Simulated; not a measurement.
## Molecular dynamics, with input and output: SnSi2H6Cl2 (part 1 of 2)

SnSi2H6Cl2, computed with RKS r2SCAN-d3bjatm/def2-SVP.

The geometry comes from this level: PBE0-D4/def2-TZVP. Figures and captions count atoms from 1; the log counts them from 0 in places.

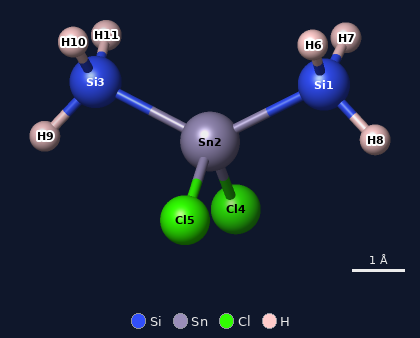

*The input geometry (ball-and-stick view, seen at a tilt; atoms are numbered from 1 in the order of the input). Sticks mark near contacts.*

Bond lengths as drawn: Cl–Sn 2.35 Å, H–Si 1.48 Å and Si–Sn 2.57 Å.

Input file
```yaml
crystal:
  periodic: [false, false, false]
  atoms:
    - {symbol: Si, position_ang: [-2.271073, 0.410431, 0.400362]}
    - {symbol: Sn, position_ang: [0.114493, 0.373414, -0.550202]}
    - {symbol: Si, position_ang: [2.136688, -0.930963, 0.347124]}
    - {symbol: Cl, position_ang: [-0.109499, -0.274421, -2.793233]}
    - {symbol: Cl, position_ang: [0.795793, 2.616209, -0.632403]}
    - {symbol: H, position_ang: [-2.218934, 0.919253, 1.793852]}
    - {symbol: H, position_ang: [-2.811022, -0.972161, 0.382213]}
    - {symbol: H, position_ang: [-3.084117, 1.305016, -0.457258]}
    - {symbol: H, position_ang: [3.292505, -0.630297, -0.530670]}
    - {symbol: H, position_ang: [2.404010, -0.493303, 1.740123]}
    - {symbol: H, position_ang: [1.816556, -2.380176, 0.320492]}
basis:
  gaussian: {orbitals: def2-SVP}
hamiltonian: {xc: {name: r2SCAN}, dispersion: d3bjatm}
md: {timestep: 0.5 fs, n_steps: 20, ensemble: nvt_langevin, temperature: 300, initial_velocities: maxwell_boltzmann, friction: 0.01, seed: 398}
```

Launched with:
```bash
dft run in.yaml --threads 4 --pin off --events-out ev --progress --plain --max-ram 11315MiB
```

Output
```
Functional definition: r2SCAN
  name "r2SCAN"
  cite "Furness, Kaplan, Ning, Perdew & Sun, J. Phys. Chem. Lett. 11, 8208 (2020) doi:10.1021/acs.jpclett.0c02405"
  cite "Furness, Kaplan, Ning, Perdew & Sun, J. Phys. Chem. Lett. 11, 9248 (2020) doi:10.1021/acs.jpclett.0c03077"
  parent r2scan
  parameter k0 = 0.174
  parameter k1 = 0.065
  parameter a1 = 4.9479
  exchange = r2scan_x(k0 = k0, k1 = k1, a1 = a1)
  correlation = r2scan_c
1421 factors; their error is unknown
mean field evaluation 1: about -46717.5214 eV, gradient 2.0e1 eV
mean field evaluation 2: about -46716.7258 eV, gradient 2.7e1 eV
mean field evaluation 4: about -46718.7961 eV, gradient 9.5e-1 eV
mean field evaluation 8: about -46718.7011 eV, gradient 1.2e-1 eV
mean field -46718.70114208 eV, -1716.8805998984 hartree, gradient 3.5e-5 eV, S^2 0.000000; 0 other end points of the search recorded, 0 dependent functions left out
the calculation of the forces begins
reference -46718.70115419 eV, -1716.8806003436 hartree; 45, 45 occupied and 83, 83 virtual orbitals, 1421 factors
md step     0: t =     0.00 fs  T =   272.7 K  F+E_penalty+E_count = -46718.80883121 eV  E_kin = 0.387780 eV  (26 SCF iters)
these checks for a lower state are left out or cut short: starts, cluster_reference, orbital_swaps, neighbouring_geometries, increment
1421 factors; their error is unknown
mean field evaluation 16: about -46718.7956 eV, gradient 6.8e-1 eV
mean field -46718.69829617 eV, -1716.8804953131 hartree, gradient 7.1e-6 eV, S^2 0.000000; 0 other end points of the search recorded, 0 dependent functions left out
[... from here on the field's lines of each further geometry are left out, up to the last ...]
md step     1: t =     0.50 fs  T =   253.9 K  F+E_penalty+E_count = -46718.80597865 eV  E_kin = 0.361017 eV  (31 SCF iters)
md step     2: t =     1.00 fs  T =   243.6 K  F+E_penalty+E_count = -46718.79736703 eV  E_kin = 0.346306 eV  (32 SCF iters)
md step     3: t =     1.50 fs  T =   221.0 K  F+E_penalty+E_count = -46718.78456270 eV  E_kin = 0.314270 eV  (32 SCF iters)
md step     4: t =     2.00 fs  T =   225.1 K  F+E_penalty+E_count = -46718.76835112 eV  E_kin = 0.320120 eV  (32 SCF iters)
md step     5: t =     2.50 fs  T =   219.4 K  F+E_penalty+E_count = -46718.74975379 eV  E_kin = 0.312004 eV  (32 SCF iters)
md step     6: t =     3.00 fs  T =   214.5 K  F+E_penalty+E_count = -46718.73028586 eV  E_kin = 0.304955 eV  (32 SCF iters)
md step     7: t =     3.50 fs  T =   207.0 K  F+E_penalty+E_count = -46718.71253524 eV  E_kin = 0.294260 eV  (31 SCF iters)
md step     8: t =     4.00 fs  T =   193.8 K  F+E_penalty+E_count = -46718.69790891 eV  E_kin = 0.275489 eV  (31 SCF iters)
md step     9: t =     4.50 fs  T =   176.1 K  F+E_penalty+E_count = -46718.68559500 eV  E_kin = 0.250374 eV  (32 SCF iters)
md step    10: t =     5.00 fs  T =   176.8 K  F+E_penalty+E_count = -46718.67524145 eV  E_kin = 0.251441 eV  (32 SCF iters)
md step    11: t =     5.50 fs  T =   149.7 K  F+E_penalty+E_count = -46718.66800610 eV  E_kin = 0.212838 eV  (31 SCF iters)
md step    12: t =     6.00 fs  T =   152.1 K  F+E_penalty+E_count = -46718.66411160 eV  E_kin = 0.216229 eV  (32 SCF iters)
md step    13: t =     6.50 fs  T =   145.0 K  F+E_penalty+E_count = -46718.66207789 eV  E_kin = 0.206157 eV  (31 SCF iters)
md step    14: t =     7.00 fs  T =   147.4 K  F+E_penalty+E_count = -46718.66099740 eV  E_kin = 0.209635 eV  (32 SCF iters)
md step    15: t =     7.50 fs  T =   148.3 K  F+E_penalty+E_count = -46718.66088801 eV  E_kin = 0.210910 eV  (31 SCF iters)
md step    16: t =     8.00 fs  T =   148.7 K  F+E_penalty+E_count = -46718.66106486 eV  E_kin = 0.211375 eV  (28 SCF iters)
md step    17: t =     8.50 fs  T =   150.4 K  F+E_penalty+E_count = -46718.66098042 eV  E_kin = 0.213914 eV  (32 SCF iters)
md step    18: t =     9.00 fs  T =   159.2 K  F+E_penalty+E_count = -46718.66013765 eV  E_kin = 0.226405 eV  (32 SCF iters)
md step    19: t =     9.50 fs  T =   152.0 K  F+E_penalty+E_count = -46718.65754942 eV  E_kin = 0.216130 eV  (31 SCF iters)
the calculation of the forces begins
reference -46718.54531243 eV, -1716.8748732644 hartree; 45, 45 occupied and 83, 83 virtual orbitals, 1421 factors
1421 factors; their error is unknown
mean field -46718.54530030 eV, -1716.8748728186 hartree, gradient 7.8e-6 eV, S^2 0.000000; 1 other end points of the search recorded, 0 dependent functions left out
the calculation of the forces begins
reference -46718.54531243 eV, -1716.8748732644 hartree; 45, 45 occupied and 83, 83 virtual orbitals, 1421 factors
md step    20: t =    10.00 fs  T =   150.6 K  F+E_penalty+E_count = -46718.65262879 eV  E_kin = 0.214113 eV  (28 SCF iters)
```

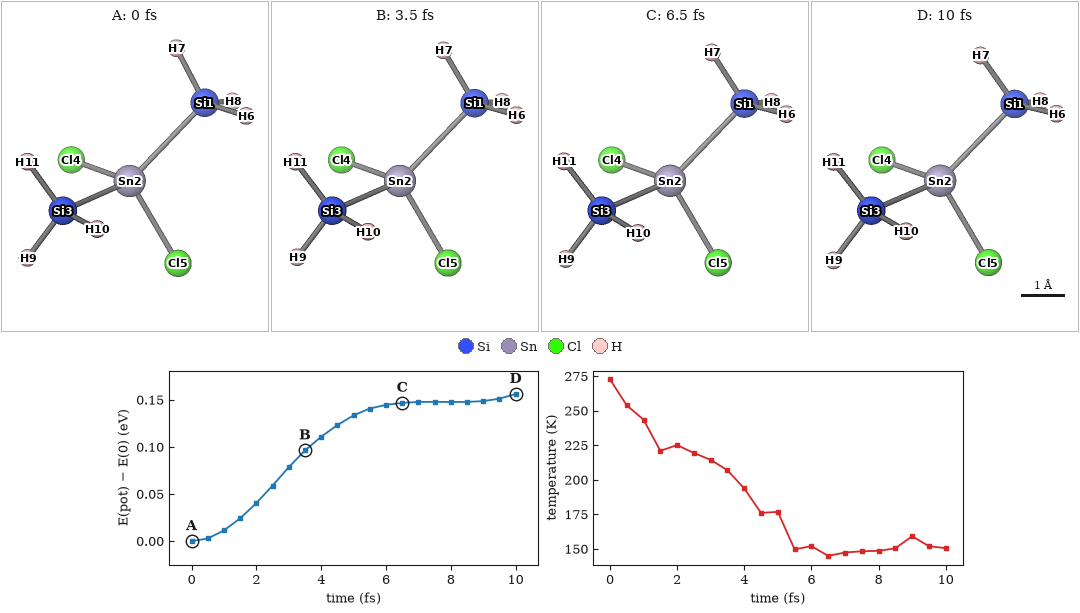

*Frames of the molecular dynamics (ball-and-stick, seen at a tilt) above the curves, on which the letters mark them.*

The trajectory kept here has 21 frames over 10 fs. The temperature starts at 273 K, ranges from 145 to 273 K and averages 153 K over the second half. The potential energy ends 0.156 eV above its first value. After an unweighted best fit of the last frame on the first, the root-mean-square displacement is 0.11 Å, and H7 has moved furthest (0.24 Å).

```
Total energy: -46718.65264092 eV, -1716.8788175137 hartree
Atom 0 at    -2.252348     0.431870     0.383850 Å, force     0.266540    -0.524632     0.548230 eV/Å
Atom 1 at     0.105311     0.372022    -0.542575 Å, force     0.652409    -0.394010     0.214445 eV/Å
Atom 2 at     2.166445    -0.989640     0.363316 Å, force     0.365147     0.154098    -0.918941 eV/Å
Atom 3 at    -0.119224    -0.248538    -2.804905 Å, force    -0.069072    -0.117308    -0.278072 eV/Å
Atom 4 at     0.774119     2.613748    -0.639766 Å, force     0.216061     0.521485    -0.008085 eV/Å
Atom 5 at    -2.261373     0.885209     1.801672 Å, force     0.028037     0.266878    -0.019070 eV/Å
Atom 6 at    -2.535941    -1.033322     0.483460 Å, force    -0.410676     0.079868    -0.285644 eV/Å
Atom 7 at    -3.066796     1.275346    -0.510585 Å, force    -0.287170    -0.042978    -0.121200 eV/Å
Atom 8 at     3.447891    -0.733815    -0.426992 Å, force    -0.631620     0.000497     0.086704 eV/Å
Atom 9 at     2.454283    -0.492634     1.712165 Å, force    -0.072257    -0.038744     0.585626 eV/Å
Atom 10 at     1.867642    -2.453435     0.274192 Å, force    -0.057398     0.094847     0.196007 eV/Å
Dipole moment:    -0.221438    -0.379827     0.596406 e Å
```

Trajectory as extended XYZ (Å, eV, eV/Å), 21 frames, from step=0 to step=20
```
11
Properties=species:S:1:pos:R:3:forces:R:3 step=0 time_fs=0.0 energy=-46718.80883 temperature=272.7
Si   -2.2711    0.4104    0.4004    0.0961  -0.0102  -0.0267
Sn    0.1145    0.3734   -0.5502   -0.0756  -0.2637   0.3844
Si    2.1367   -0.9310    0.3471   -0.0861   0.0453  -0.0245
Cl   -0.1095   -0.2744   -2.7932   -0.0452  -0.1314  -0.4343
Cl    0.7958    2.6162   -0.6324    0.1326   0.4362  -0.0099
H    -2.2189    0.9193    1.7939   -0.0119   0.0486   0.1307
H    -2.8110   -0.9722    0.3822   -0.0657  -0.1235   0.0022
H    -3.0841    1.3050   -0.4573   -0.0843   0.0827  -0.0755
H     3.2925   -0.6303   -0.5307    0.1145   0.0226  -0.0776
H     2.4040   -0.4933    1.7401    0.0396   0.0326   0.1302
H     1.8166   -2.3802    0.3205   -0.0140  -0.1392   0.0011
11
Properties=species:S:1:pos:R:3:forces:R:3 step=1 time_fs=0.5 energy=-46718.80598 temperature=253.9
Si   -2.2701    0.4118    0.3992    0.0566  -0.0395   0.0075
Sn    0.1139    0.3737   -0.5500   -0.0362  -0.2811   0.3850
Si    2.1383   -0.9338    0.3477   -0.2239   0.0782   0.2395
Cl   -0.1096   -0.2732   -2.7938   -0.0462  -0.1312  -0.4283
Cl    0.7947    2.6156   -0.6327    0.1402   0.4537  -0.0114
H    -2.2200    0.9156    1.7977   -0.0143   0.0576   0.0704
H    -2.7922   -0.9818    0.3942   -0.0710  -0.0464  -0.0275
H    -3.0838    1.3059   -0.4660   -0.0558   0.0141  -0.0163
H     3.2905   -0.6387   -0.5167    0.2833   0.0797  -0.2238
H     2.4111   -0.4890    1.7477   -0.0104  -0.0405  -0.0236
H     1.8189   -2.3826    0.3113   -0.0223  -0.1445   0.0285
11
Properties=species:S:1:pos:R:3:forces:R:3 step=2 time_fs=1.0 energy=-46718.79737 temperature=243.6
Si   -2.2691    0.4131    0.3981    0.0070  -0.0672   0.0451
Sn    0.1133    0.3739   -0.5498    0.0035  -0.2947   0.3850
Si    2.1399   -0.9365    0.3481   -0.3373   0.1023   0.4778
Cl   -0.1097   -0.2720   -2.7944   -0.0473  -0.1315  -0.4237
Cl    0.7935    2.6150   -0.6330    0.1468   0.4679  -0.0127
H    -2.2209    0.9135    1.8016   -0.0170   0.0592   0.0011
H    -2.7741   -0.9920    0.4059   -0.0728   0.0442  -0.0561
H    -3.0843    1.3075   -0.4745   -0.0196  -0.0622   0.0482
H     3.2907   -0.6467   -0.5039    0.4246   0.1288  -0.3479
H     2.4184   -0.4845    1.7552   -0.0602  -0.1122  -0.1720
H     1.8215   -2.3858    0.3024   -0.0277  -0.1348   0.0552
11
Properties=species:S:1:pos:R:3:forces:R:3 step=3 time_fs=1.5 energy=-46718.78456 temperature=221.0
Si   -2.2682    0.4142    0.3968   -0.0422  -0.0995   0.0807
Sn    0.1128    0.3740   -0.5497    0.0425  -0.3045   0.3831
Si    2.1414   -0.9392    0.3485   -0.4156   0.1164   0.6747
Cl   -0.1100   -0.2706   -2.7951   -0.0484  -0.1319  -0.4192
Cl    0.7924    2.6145   -0.6334    0.1521   0.4788  -0.0134
H    -2.2222    0.9117    1.8048   -0.0181   0.0624  -0.0604
H    -2.7572   -1.0017    0.4178   -0.0743   0.1354  -0.0860
H    -3.0845    1.3094   -0.4826    0.0150  -0.1353   0.1086
H     3.2934   -0.6543   -0.4919    0.5273   0.1671  -0.4430
H     2.4260   -0.4797    1.7622   -0.1092  -0.1806  -0.3069
H     1.8242   -2.3899    0.2936   -0.0293  -0.1082   0.0819
11
Properties=species:S:1:pos:R:3:forces:R:3 step=4 time_fs=2.0 energy=-46718.76835 temperature=225.1
Si   -2.2673    0.4151    0.3956   -0.0836  -0.1416   0.1223
Sn    0.1122    0.3740   -0.5495    0.0820  -0.3128   0.3807
Si    2.1429   -0.9420    0.3489   -0.4749   0.1319   0.8406
Cl   -0.1104   -0.2691   -2.7957   -0.0496  -0.1321  -0.4142
Cl    0.7915    2.6141   -0.6337    0.1568   0.4871  -0.0139
H    -2.2244    0.9095    1.8078   -0.0163   0.0676  -0.1133
H    -2.7407   -1.0113    0.4299   -0.0773   0.2254  -0.1185
H    -3.0844    1.3116   -0.4890    0.0408  -0.1993   0.1565
H     3.2972   -0.6613   -0.4807    0.6075   0.1977  -0.5198
H     2.4334   -0.4750    1.7685   -0.1553  -0.2438  -0.4269
H     1.8272   -2.3942    0.2858   -0.0302  -0.0800   0.1065
11
Properties=species:S:1:pos:R:3:forces:R:3 step=5 time_fs=2.5 energy=-46718.74975 temperature=219.4
Si   -2.2663    0.4159    0.3944   -0.1158  -0.1894   0.1691
Sn    0.1116    0.3740   -0.5493    0.1243  -0.3207   0.3764
Si    2.1445   -0.9450    0.3495   -0.5310   0.1475   0.9736
Cl   -0.1108   -0.2677   -2.7965   -0.0506  -0.1318  -0.4073
Cl    0.7905    2.6138   -0.6341    0.1610   0.4936  -0.0143
H    -2.2264    0.9066    1.8106   -0.0141   0.0736  -0.1611
H    -2.7236   -1.0208    0.4413   -0.0838   0.3115  -0.1513
H    -3.0840    1.3139   -0.4942    0.0592  -0.2549   0.1951
H     3.3013   -0.6677   -0.4700    0.6775   0.2228  -0.5884
H     2.4409   -0.4710    1.7735   -0.1965  -0.2974  -0.5197
H     1.8297   -2.3985    0.2794   -0.0302  -0.0547   0.1279
11
Properties=species:S:1:pos:R:3:forces:R:3 step=6 time_fs=3.0 energy=-46718.73029 temperature=214.5
Si   -2.2652    0.4166    0.3933   -0.1330  -0.2242   0.2150
Sn    0.1111    0.3739   -0.5490    0.1664  -0.3271   0.3700
Si    2.1462   -0.9480    0.3502   -0.5671   0.1643   1.0807
Cl   -0.1112   -0.2662   -2.7972   -0.0513  -0.1315  -0.3993
Cl    0.7894    2.6135   -0.6345    0.1652   0.4995  -0.0147
H    -2.2279    0.9035    1.8130   -0.0117   0.0825  -0.1993
H    -2.7062   -1.0286    0.4522   -0.0993   0.3732  -0.1836
H    -3.0832    1.3161   -0.4983    0.0712  -0.3022   0.2252
H     3.3067   -0.6741   -0.4599    0.7241   0.2404  -0.6395
H     2.4485   -0.4673    1.7781   -0.2359  -0.3464  -0.6019
H     1.8314   -2.4028    0.2740   -0.0285  -0.0284   0.1475
```

Timing: the run behind this (11 atoms in its input) took 99 s (wall time) on 4 threads of Arm Neoverse V1. The host was shared, so the time is rough. The program was a development build.
